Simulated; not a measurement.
# Charge state +1 of C_F in MgF2 (P4_2/mnm)

Aim: the structure, spin and electronic states of C_F in MgF2 (P4_2/mnm) with charge +1. The model is a cell of 72 host atoms with 1 F taken out and 1 C put in.

Calculated with an electronic-structure code; plane-wave PAW DFT, PBEsol; relaxation and single points of a defect supercell at fixed charge in a uniform background.

In doubt: warnings of the run leave room for a lower electronic state, so energies may not be the lowest and differences between runs may mislead.

### Step 1. Starting point

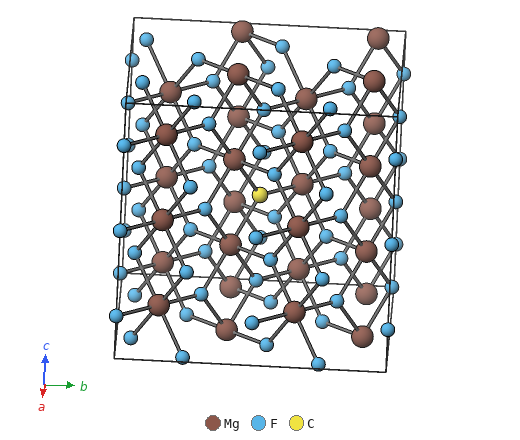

The cell as given, slightly off an axis (magnesium brown, fluorine blue, carbon yellow). Bonds to atoms that aren't drawn are left out. Some periodic images of atoms are drawn too.

The cell holds 72 atoms: 24 Mg, 47 F and 1 C. Cell: a = 9.279 Å, b = 9.279 Å, c = 9.191 Å, α = 90.0°, β = 90.0°, γ = 90.0°. It derives from MgF2 (space group P4_2/mnm). Nearest the centre at fractional (0.402, 0.598, 0.500): C28 at 0.00 Å, Mg25 at 1.99 Å, Mg62 at 2.00 Å, Mg68 at 2.00 Å, F48 at 2.58 Å, F29 at 2.82 Å, F15 at 2.82 Å, F35 at 2.82 Å. The cell carries charge +1.

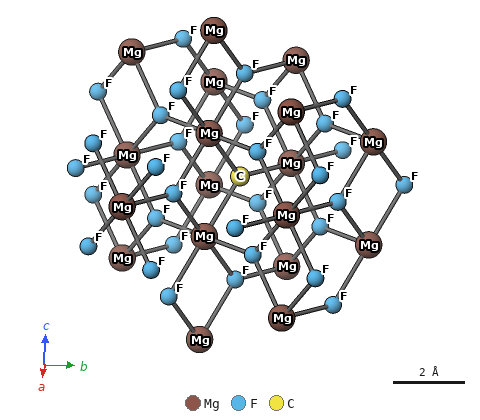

The atoms within 5 Å of the centre.

Coordinates:

```xyz
72
Lattice="9.2787 0.0000 0.0000 0.0000 9.2787 0.0000 0.0000 0.0000 9.1909" Properties=species:S:1:pos:R:3 pbc="T T T"
Mg    2.3197    2.3197    1.5318
Mg    0.0000    0.0000    0.0000
F     3.2315    3.2315    0.0000
F     3.7276    0.9118    1.5318
F     1.4079    1.4079    0.0000
F     0.9118    3.7276    1.5318
Mg    2.3197    2.3197    4.5955
Mg    0.0000    0.0000    3.0636
F     3.2315    3.2315    3.0636
F     3.7276    0.9118    4.5955
F     1.4079    1.4079    3.0636
F     0.9118    3.7276    4.5955
Mg    2.3197    2.3197    7.6591
Mg    0.0000    0.0000    6.1273
F     3.2315    3.2315    6.1273
F     3.7276    0.9118    7.6591
F     1.4079    1.4079    6.1273
F     0.9118    3.7276    7.6591
Mg    2.3197    6.9591    1.5318
Mg    0.0000    4.6394    0.0000
F     3.2315    7.8709    0.0000
F     3.7276    5.5512    1.5318
F     1.4079    6.0472    0.0000
F     0.9118    8.3669    1.5318
Mg    2.3197    6.9591    4.5955
Mg    0.0000    4.6394    3.0636
F     3.2315    7.8709    3.0636
C     3.7276    5.5512    4.5955
F     1.4079    6.0472    3.0636
F     0.9118    8.3669    4.5955
Mg    2.3197    6.9591    7.6591
Mg    0.0000    4.6394    6.1273
F     3.2315    7.8709    6.1273
F     3.7276    5.5512    7.6591
F     1.4079    6.0472    6.1273
F     0.9118    8.3669    7.6591
Mg    6.9591    2.3197    1.5318
Mg    4.6394    0.0000    0.0000
F     7.8709    3.2315    0.0000
F     8.3669    0.9118    1.5318
F     6.0472    1.4079    0.0000
F     5.5512    3.7276    1.5318
Mg    6.9591    2.3197    4.5955
Mg    4.6394    0.0000    3.0636
F     7.8709    3.2315    3.0636
F     8.3669    0.9118    4.5955
F     6.0472    1.4079    3.0636
F     5.5512    3.7276    4.5955
Mg    6.9591    2.3197    7.6591
Mg    4.6394    0.0000    6.1273
F     7.8709    3.2315    6.1273
F     8.3669    0.9118    7.6591
F     6.0472    1.4079    6.1273
F     5.5512    3.7276    7.6591
Mg    6.9591    6.9591    1.5318
Mg    4.6394    4.6394    0.0000
F     7.8709    7.8709    0.0000
F     8.3669    5.5512    1.5318
F     6.0472    6.0472    0.0000
F     5.5512    8.3669    1.5318
Mg    6.9591    6.9591    4.5955
Mg    4.6394    4.6394    3.0636
F     7.8709    7.8709    3.0636
F     8.3669    5.5512    4.5955
F     6.0472    6.0472    3.0636
F     5.5512    8.3669    4.5955
Mg    6.9591    6.9591    7.6591
Mg    4.6394    4.6394    6.1273
F     7.8709    7.8709    6.1273
F     8.3669    5.5512    7.6591
F     6.0472    6.0472    6.1273
F     5.5512    8.3669    7.6591
```

The host's dielectric constants go in as inputs: (2.03, 2.03, 2.06) for the electrons alone, (5.73, 5.73, 4.84) with the ions, from a response run on this crystal (DFPT, PBEsol) at that run's own cell.

The cell's shortest repeat is 9.2 Å.

### Step 2. Geometry, PBEsol

Random displacements of about 0.05 Å break the site symmetry at the start, so that the relaxation can reach a distorted minimum if there is one. Forces are taken at one point at (¼, ¼, ¼). The cell holds 1 electron fewer than the neutral one, with a uniform background that keeps it neutral on the whole.

The input, qp1.relax/input.yaml:

```yaml
crystal:
  lattice:
    - [4.63936861, 0.0, 0.0]
    - [0.0, 4.63936861, 0.0]
    - [0.0, 0.0, 3.06364118]
  atoms:
    - { symbol: Mg, position: [0.5, 0.5, 0.5] }
    - { symbol: Mg, position: [0.0, 0.0, 0.0] }
    - { symbol: F, position: [0.69653738, 0.69653738, 0.0] }
    - { symbol: F, position: [0.80346262, 0.19653738, 0.5] }
    - { symbol: F, position: [0.30346262, 0.30346262, 0.0] }
    - { symbol: F, position: [0.19653738, 0.80346262, 0.5] }
  supercell: [2, 2, 3]
  defects: [{ substitution: { at: 27, symbol: C } }]
total_charge: 1
basis:
  ecutwfc: 420
  xc_grid: 2
hamiltonian:
  xc: pbesol
  pseudopotentials: { kind: paw, paw: { folder: soft_1 }, xc_functional: pbe }
kpoints:
  mp_grid: { grid: [1, 1, 1], shift: [0.25, 0.25, 0.25] }
scf:
  occupations: { method: fixed }
  max_iter: 100
output:
  forces: true
  charged_corrections: { epsilon: [2.03, 2.03, 2.06], static_epsilon: [5.73, 5.73, 4.84] }
relax:
  f_tol: 0.02
  max_steps: 80
  random_displacement: { amplitude: 0.05, seed: 4401 }
checkpoint:
  write: "../qp1.relax.run"
  compress: false
  write_wavefunctions: true
  write_every: 100000
```

Started as:

```console
$ dft run input.yaml --threads 8 --pin off --max-ram 15073MiB --backend cpu --events-out ev --progress --plain --runs-dir out
```

Numbers of over 12 decimals in the logs are rounded to 6 here.

What it wrote:

```text
[... repeated set-up lines and file paths are left out, and long positions are rounded to six places ...]
Engine: dft, x86_64-unknown-linux-gnu
Pseudopotentials: kind: paw
Pseudopotential: Mg, paw, valence charge 10, recommended cutoff 420 eV (normal), soft_1/Mg.paw
Pseudopotential: F, paw, valence charge 7, recommended cutoff 420 eV (normal), soft_1/F.paw
Pseudopotential: C, paw, valence charge 4, recommended cutoff 420 eV (normal), soft_1/C.paw
Functional definition: PBEsol
  exchange = pbesol_x
  correlation = pbesol_c
Crystal: 72 atoms, lattice volume = 791.292 Å³
Basis set: ecut = 420 eV, 15483 PW (Γ), exchange–correlation on 128×128×128 points (8 copies of the dense FFT grid, shifted against one another)
Bands: 358, of which v1, the nominal top of the filled ones, is band 286 counted from 1 (285 counted from 0)
Symmetry: 1 space group operations
k-points: 1
Non-local potential: Mg, projectors of the file, l = 0: 3, l = 1: 2, l = 2: 1
Non-local potential: F, projectors of the file, l = 0: 2, l = 1: 2, l = 2: 1
Non-local potential: C, projectors of the file, l = 0: 2, l = 1: 2, l = 2: 1
PAW form: soft (Blöchl's): semilocal exchange-correlation on the pseudo side does not see the compensation charge
PAW frozen core: Mg, regenerated for the run's functional, and the local potential with it (the file was generated under x = pbe(κ = 0.804, μ = 0.219515), c = pbe(β = 0.066725))
PAW frozen core: F, regenerated for the run's functional, and the local potential with it (the file was generated under x = pbe(κ = 0.804, μ = 0.219515), c = pbe(β = 0.066725))
PAW frozen core: C, regenerated for the run's functional, and the local potential with it (the file was generated under x = pbe(κ = 0.804, μ = 0.219515), c = pbe(β = 0.066725))
PAW one-centre angular grid: Mg, 110 points (default); XC on 64 Gauss nodes
PAW one-centre angular grid: F, 110 points (default); XC on 64 Gauss nodes
PAW one-centre angular grid: C, 110 points (default); XC on 64 Gauss nodes
Initial density: superposition of atomic densities (chi_scale 0.1, normalization cell, long waves kept (reshape's long-wave potential 0.58 eV rms))
Initial wavefunctions: pseudopotential atomic-orbital guess
Functional: x = pbesol(κ = 0.804, μ = 0.123457), c = pbesol(β = 0.046)
SCF iter   1: F=—  HF=-83908.818058 eV  |F-HF|=—  |Δ(HF+E_count)|=         —  Δρ=1.44e-1  dr2=2.05e2  ethr=3.10e-3  ⟨swp⟩=4.0  Hψ=1054  notcnv=0  defer=70
preconditioner: auto → Resta (q_TF=auto, 2.585 Å⁻¹)  ε∞=3.1  [insulator: Δε(μ)=0.037 eV  Ē_g=17.960 eV  n_scr=250 (ndim 8)  ℏωp=25.7 eV  f_vac=0.002  ε∞_Penn≈3.1]
SCF iter   2: F=—  HF=-83885.693656 eV  |F-HF|=—  |Δ(HF+E_count)|=    2.31e1  Δρ=7.98e-2  dr2=5.08e1  ethr=3.10e-3  ⟨swp⟩=4.0  Hψ=800  notcnv=0  defer=70
SCF iter   3: F=—  HF=-83873.942134 eV  |F-HF|=—  |Δ(HF+E_count)|=    1.18e1  Δρ=4.07e-2  dr2=1.62e1  ethr=3.10e-3  ⟨swp⟩=3.0  Hψ=576  notcnv=0  defer=70
SCF iter   4: F=—  HF=-83872.125276 eV  |F-HF|=—  |Δ(HF+E_count)|=    1.82e0  Δρ=5.24e-2  dr2=5.46e1  ethr=2.82e-3  ⟨swp⟩=3.0  Hψ=528  notcnv=0  defer=70  recentre
SCF iter   5: F=—  HF=-83871.353932 eV  |F-HF|=—  |Δ(HF+E_count)|=   7.71e-1  Δρ=3.28e-2  dr2=8.01e0  ethr=2.82e-3  ⟨swp⟩=3.0  Hψ=529  notcnv=0  defer=70
SCF iter   6: F=—  HF=-83869.801863 eV  |F-HF|=—  |Δ(HF+E_count)|=    1.55e0  Δρ=2.15e-2  dr2=3.23e0  ethr=1.40e-3  ⟨swp⟩=2.0  Hψ=527  notcnv=0  defer=70
SCF iter   7: F=—  HF=-83870.034302 eV  |F-HF|=—  |Δ(HF+E_count)|=   2.32e-1  Δρ=2.86e-2  dr2=3.55e0  ethr=5.65e-4  ⟨swp⟩=3.0  Hψ=528  notcnv=0  defer=70
SCF iter   8: F=—  HF=-83869.622527 eV  |F-HF|=—  |Δ(HF+E_count)|=   4.12e-1  Δρ=2.16e-2  dr2=2.02e0  ethr=5.65e-4  ⟨swp⟩=2.0  Hψ=527  notcnv=0  defer=69
SCF iter   9: F=—  HF=-83869.491381 eV  |F-HF|=—  |Δ(HF+E_count)|=   1.31e-1  Δρ=1.80e-2  dr2=1.68e0  ethr=3.53e-4  ⟨swp⟩=3.0  Hψ=438  notcnv=0  defer=70
SCF iter  10: F=—  HF=-83869.391987 eV  |F-HF|=—  |Δ(HF+E_count)|=   9.94e-2  Δρ=1.76e-2  dr2=1.50e0  ethr=2.93e-4  ⟨swp⟩=2.0  Hψ=384  notcnv=0  defer=68
SCF iter  11: F=—  HF=-83869.319396 eV  |F-HF|=—  |Δ(HF+E_count)|=   7.26e-2  Δρ=1.71e-2  dr2=1.32e0  ethr=2.61e-4  ⟨swp⟩=2.0  Hψ=295  notcnv=0  defer=70
SCF iter  12: F=—  HF=-83869.312319 eV  |F-HF|=—  |Δ(HF+E_count)|=   7.08e-3  Δρ=1.67e-2  dr2=1.19e0  ethr=2.30e-4  ⟨swp⟩=2.0  Hψ=384  notcnv=0  defer=70
SCF iter  13: F=—  HF=-83869.328872 eV  |F-HF|=—  |Δ(HF+E_count)|=   1.66e-2  Δρ=1.62e-2  dr2=1.10e0  ethr=2.07e-4  ⟨swp⟩=1.0  Hψ=292  notcnv=0  defer=66
SCF iter  14: F=—  HF=-83869.275274 eV  |F-HF|=—  |Δ(HF+E_count)|=   5.36e-2  Δρ=1.22e-2  dr2=6.38e-1  ethr=1.93e-4  ⟨swp⟩=2.0  Hψ=293  notcnv=0  defer=66
SCF iter  15: F=—  HF=-83869.367609 eV  |F-HF|=—  |Δ(HF+E_count)|=   9.23e-2  Δρ=2.13e-2  dr2=1.93e0  ethr=1.12e-4  ⟨swp⟩=2.0  Hψ=437  notcnv=0  defer=66  recentre
SCF iter  16: F=—  HF=-83869.305122 eV  |F-HF|=—  |Δ(HF+E_count)|=   6.25e-2  Δρ=1.94e-2  dr2=1.61e0  ethr=1.12e-4  ⟨swp⟩=2.0  Hψ=293  notcnv=0  defer=66
SCF iter  17: F=—  HF=-83869.290687 eV  |F-HF|=—  |Δ(HF+E_count)|=   1.44e-2  Δρ=1.29e-2  dr2=7.15e-1  ethr=1.12e-4  ⟨swp⟩=2.0  Hψ=293  notcnv=0  defer=66
SCF iter  18: F=—  HF=-83869.281679 eV  |F-HF|=—  |Δ(HF+E_count)|=   9.01e-3  Δρ=1.24e-2  dr2=6.58e-1  ethr=1.12e-4  ⟨swp⟩=1.0  Hψ=292  notcnv=0  defer=66
SCF iter  19: F=—  HF=-83869.273217 eV  |F-HF|=—  |Δ(HF+E_count)|=   8.46e-3  Δρ=1.70e-2  dr2=1.25e0  ethr=1.12e-4  ⟨swp⟩=1.0  Hψ=292  notcnv=0  defer=66
SCF iter  20: F=—  HF=-83869.274009 eV  |F-HF|=—  |Δ(HF+E_count)|=   7.92e-4  Δρ=1.14e-2  dr2=5.55e-1  ethr=1.12e-4  ⟨swp⟩=1.0  Hψ=292  notcnv=0  defer=66
SCF iter  21: F=—  HF=-83869.273365 eV  |F-HF|=—  |Δ(HF+E_count)|=   6.43e-4  Δρ=1.12e-2  dr2=5.32e-1  ethr=9.71e-5  ⟨swp⟩=1.0  Hψ=292  notcnv=0  defer=66
SCF iter  22: F=—  HF=-83869.272788 eV  |F-HF|=—  |Δ(HF+E_count)|=   5.77e-4  Δρ=1.12e-2  dr2=5.31e-1  ethr=9.31e-5  ⟨swp⟩=1.0  Hψ=292  notcnv=0  defer=66
SCF iter  23: F=—  HF=-83869.272238 eV  |F-HF|=—  |Δ(HF+E_count)|=   5.50e-4  Δρ=1.25e-2  dr2=6.63e-1  ethr=9.29e-5  ⟨swp⟩=1.0  Hψ=292  notcnv=0  defer=66
SCF iter  24: F=—  HF=-83869.271261 eV  |F-HF|=—  |Δ(HF+E_count)|=   9.77e-4  Δρ=3.21e-3  dr2=4.41e-2  ethr=9.29e-5  ⟨swp⟩=1.0  Hψ=292  notcnv=0  defer=66
SCF iter  25: F=—  HF=-83869.274692 eV  |F-HF|=—  |Δ(HF+E_count)|=   3.43e-3  Δρ=1.22e-2  dr2=6.34e-1  ethr=7.72e-6  ⟨swp⟩=1.0  Hψ=292  notcnv=0  defer=66
SCF iter  26: F=—  HF=-83869.278410 eV  |F-HF|=—  |Δ(HF+E_count)|=   3.72e-3  Δρ=1.98e-2  dr2=1.68e0  ethr=7.72e-6  ⟨swp⟩=2.0  Hψ=293  notcnv=0  defer=66  recentre
[...]
relax step   8: F+E_penalty+E_count = -83872.94149564 eV  Δ(F+E_penalty+E_count) = -2.098e-1 eV  max|allowed force component| = 1.300e0 eV/Å  Δτ_max = 0.1940 Å  (10 SCF iters, accepted)
relax step   9: F+E_penalty+E_count = -83873.08002341 eV  Δ(F+E_penalty+E_count) = -1.385e-1 eV  max|allowed force component| = 1.158e0 eV/Å  Δτ_max = 0.2000 Å  (9 SCF iters, accepted)
relax step  10: F+E_penalty+E_count = -83872.86053916 eV  Δ(F+E_penalty+E_count) = +2.195e-1 eV  max|allowed force component| = 1.196e0 eV/Å  Δτ_max = 0.2000 Å  (9 SCF iters, rejected (line search))
relax step  11: F+E_penalty+E_count = -83873.21821630 eV  Δ(F+E_penalty+E_count) = -1.382e-1 eV  max|allowed force component| = 1.386e-1 eV/Å  Δτ_max = 0.0973 Å  (8 SCF iters, accepted)
relax step  12: F+E_penalty+E_count = -83873.22533257 eV  Δ(F+E_penalty+E_count) = -7.116e-3 eV  max|allowed force component| = 7.080e-2 eV/Å  Δτ_max = 0.0801 Å  (8 SCF iters, accepted)
relax step  13: F+E_penalty+E_count = -83873.22745677 eV  Δ(F+E_penalty+E_count) = -2.124e-3 eV  max|allowed force component| = 4.827e-2 eV/Å  Δτ_max = 0.0252 Å  (7 SCF iters, accepted)
relax step  14: F+E_penalty+E_count = -83873.23176754 eV  Δ(F+E_penalty+E_count) = -4.311e-3 eV  max|allowed force component| = 6.364e-2 eV/Å  Δτ_max = 0.0573 Å  (8 SCF iters, accepted)
relax step  15: F+E_penalty+E_count = -83873.21578811 eV  Δ(F+E_penalty+E_count) = +1.598e-2 eV  max|allowed force component| = 3.334e-1 eV/Å  Δτ_max = 0.1976 Å  (9 SCF iters, rejected (line search))
relax step  16: F+E_penalty+E_count = -83873.24348057 eV  Δ(F+E_penalty+E_count) = -1.171e-2 eV  max|allowed force component| = 9.676e-2 eV/Å  Δτ_max = 0.0988 Å  (9 SCF iters, accepted)
relax step  17: F+E_penalty+E_count = -83873.25463454 eV  Δ(F+E_penalty+E_count) = -1.115e-2 eV  max|allowed force component| = 1.065e-1 eV/Å  Δτ_max = 0.1000 Å  (9 SCF iters, accepted)
relax step  18: F+E_penalty+E_count = -83873.25298577 eV  Δ(F+E_penalty+E_count) = +1.649e-3 eV  max|allowed force component| = 1.472e-1 eV/Å  Δτ_max = 0.0482 Å  (8 SCF iters, rejected (line search))
relax step  19: F+E_penalty+E_count = -83873.25720720 eV  Δ(F+E_penalty+E_count) = -2.573e-3 eV  max|allowed force component| = 3.189e-2 eV/Å  Δτ_max = 0.0239 Å  (8 SCF iters, accepted)
relax step  20: F+E_penalty+E_count = -83873.25778667 eV  Δ(F+E_penalty+E_count) = -5.795e-4 eV  max|allowed force component| = 4.865e-2 eV/Å  Δτ_max = 0.0283 Å  (7 SCF iters, accepted)
SCF iter   1: F=—  HF=-83873.256407 eV  |F-HF|=—  |Δ(HF+E_count)|=         —  Δρ=7.63e-4  dr2=1.81e-3  ethr=2.42e-6  ⟨swp⟩=5.0  Hψ=682  notcnv=0  defer=70
SCF iter   2: F=—  HF=-83873.256072 eV  |F-HF|=—  |Δ(HF+E_count)|=   3.36e-4  Δρ=3.45e-4  dr2=2.96e-4  ethr=3.16e-7  ⟨swp⟩=2.0  Hψ=575  notcnv=0  defer=67
SCF iter   3: F=—  HF=-83873.256053 eV  |F-HF|=—  |Δ(HF+E_count)|=   1.83e-5  Δρ=8.26e-5  dr2=2.31e-5  ethr=5.17e-8  ⟨swp⟩=2.0  Hψ=549  notcnv=0  defer=66
SCF iter   4: F=—  HF=-83873.258076 eV  |F-HF|=—  |Δ(HF+E_count)|=   2.02e-3  Δρ=3.53e-5  dr2=5.45e-6  ethr=4.03e-9  ⟨swp⟩=2.0  Hψ=549  notcnv=0  defer=66
SCF iter   5: F=—  HF=-83873.258075 eV  |F-HF|=—  |Δ(HF+E_count)|=   7.68e-7  Δρ=7.27e-6  dr2=2.58e-7  ethr=9.53e-10  ⟨swp⟩=2.0  Hψ=484  notcnv=0  defer=66
SCF iter   6: F=-83873.258076 eV  HF=-83873.258076 eV  |F-HF|=1.43e-8  |Δ(HF+E_count)|=   6.94e-8  Δρ=3.25e-6  dr2=5.19e-8  ethr=1.75e-11  ⟨swp⟩=4.0  Hψ=1127  notcnv=0
SCF 21 converged in 6 iterations: F = -83873.258076 eV  dr2 = 5.19e-8
relax step  21: F+E_penalty+E_count = -83873.25807552 eV  Δ(F+E_penalty+E_count) = -2.888e-4 eV  max|allowed force component| = 7.558e-3 eV/Å  Δτ_max = 0.0079 Å  (6 SCF iters, accepted)
NSCF: frozen V_eff on 1 k-points
the band table was solved once a step of the walk had ended and its energy, with any forces and stress, was formed, with the checks that follow a solve (1486 applications of the Hamiltonian). They found nothing against the state; [...]
SCF converged after 6 iterations
Free energy (F): -83873.258076 eV
Harris-Foulkes:  -83873.258076 eV  (|F-HF|=1.43e-8)
Internal energy: -83873.258076 eV  (E = F + TS)
E sigma→0 (E₀):  -83873.258076 eV
Fermi energy:    5.790700 eV
--- Per-component energies (eV) ---
  E_band       = -9843.896683
  E_kinetic    = 11121.619602
  E_local      = -66296.284823  (includes V_loc(G=0)·N_el)
  E_nonlocal   = 8824.802026
  E_hartree    = 23229.436640
  E_xc         = -4268.929896
  E_vxc        = -5511.325360  (∫ρ·V_xc dr)
  E_paw        = -16369.022864  (= ΣΔE_a)
  E_vpaw       = -4441.614515  (= ΣTr[D̂ρ^β])
  E_aug_tail   = 0.028599  (compensation charges beyond the density's cutoff)
  E_ewald      = -40118.335962
  E_core_change = 3.428601  (= ΣΔE_core)
  E_smearing   = -0.000000  (= −TS)
  E_closure    = -0.000000  (closes the sum)
  E_deformation_potential = 12.872952  (in the stress; not in F)
  Σ components = -83873.258076   (vs F -83873.258076, Δ=0.00e0)
--- Forces (eV/Å), atoms counted from 1 ---
  atom   1  Mg     0.00087578     0.00106877     0.00255242
  atom   2  Mg    -0.00197764    -0.00100919    -0.00066552
  [... 12 atoms left out ...]
  atom  15  F     -0.00000233     0.00063585    -0.00013060
  [... 9 atoms left out ...]
  atom  25  Mg     0.00330709    -0.00411479    -0.00163129
  [... 2 atoms left out ...]
  atom  28  C     -0.00213858     0.00090237    -0.00676623
  atom  29  F      0.00035449    -0.00414198     0.00100143
  [... 3 atoms left out ...]
  atom  33  F      0.00109076    -0.00109789     0.00372274
  [... 1 atom left out ...]
  atom  35  F     -0.00084857     0.00401577    -0.00151204
  [... 12 atoms left out ...]
  atom  48  F     -0.00166785     0.00092365     0.00283928
  [... 13 atoms left out ...]
  atom  62  Mg    -0.00063832     0.00285896     0.00107213
  [... 5 atoms left out ...]
  atom  68  Mg    -0.00160972     0.00382307    -0.00210589
  [... 2 atoms left out ...]
  atom  71  F     -0.00048487    -0.00069597     0.00051123
  [... 1 atom left out ...]
  max |Σ_I F_I| component: 9.76e-5 eV/Å
--- Charged-cell corrections in eV (Makov–Payne, q = +1.000 e, ε = [5.730, 5.730, 4.840]) ---
  F (periodic)     = -83873.258076  (uncorrected; the corrections below are reported, never added to it)
  E_corr1          = +0.406973  (monopole, q²α_M/2ε̄L, of the cell on which ε is isotropic)
  F Makov-Payne    = -83872.851103  (F + E_corr1; no measured alignment; for a localised charge, not one spread in a band: unchecked)
  no potential alignment in this run, which stands beside a crystal: run the host's input off dft write-host-input, and read the two finished runs by dft place-levels (neither reads a slab, a wire or a sheet, whose cell leaves a vacuum)
--- Band table (eV) ---
  k-point 0: bands = ["-68.5938", "-68.5655", "-68.5092", "-68.2261", [... 350 left out ...] "17.7607", "17.7926", "17.8234", "17.8774"]
--- Relaxed structure (21 steps of the walk, 18 accepted, 0 SCFs on fresh bases) ---
  F+E_penalty+E_count = -83873.25807552 eV   max|allowed force component| = 7.558e-3 eV/Å
  atoms:
    - { symbol: Mg, position: [0.252406, 0.248658, 0.166359] }
    - { symbol: Mg, position: [0.003400, -0.002635, 0.001988] }
    [... 12 atoms left out ...]
    - { symbol: F, position: [0.349037, 0.351906, 0.662716] }
    [... 9 atoms left out ...]
    - { symbol: Mg, position: [0.209228, 0.758869, 0.537472] }
    [... 2 atoms left out ...]
    - { symbol: C, position: [0.385714, 0.670508, 0.428952] }
    - { symbol: F, position: [0.163871, 0.651555, 0.342975] }
    [... 3 atoms left out ...]
    - { symbol: F, position: [0.336532, 0.856620, 0.679492] }
    [... 1 atom left out ...]
    - { symbol: F, position: [0.143261, 0.644140, 0.690969] }
    [... 12 atoms left out ...]
    - { symbol: F, position: [0.592604, 0.407906, 0.498141] }
    [... 13 atoms left out ...]
    - { symbol: Mg, position: [0.506642, 0.496992, 0.319356] }
    [... 5 atoms left out ...]
    - { symbol: Mg, position: [0.506542, 0.493649, 0.671506] }
    [... 2 atoms left out ...]
    - { symbol: F, position: [0.646751, 0.652366, 0.660561] }
    [... 1 atom left out ...]
```

It took 2 min on 8 threads of Intel Xeon 6975P-C (Granite Rapids), shared host; peak memory 1.9 GiB; 14 min of CPU time.

(Continued in part 2 of 2.)

[Logs are printed without paths, hosts, clocks, repeated set-up lines and the standing remarks that a program may print on its own settings, such as how far it seeks lower states.]

[Hosts, paths, dates, database ids (printed as entryN), source tags and the programs' standing remarks are cut or masked in the printed files.]

[A defect's name tells the site on which it was built; relaxed atoms can leave that site.]

[For some hosts the program warned that the k-mesh of the response run may be too coarse for force constants and the static dielectric constant; such warnings are not shown here.]
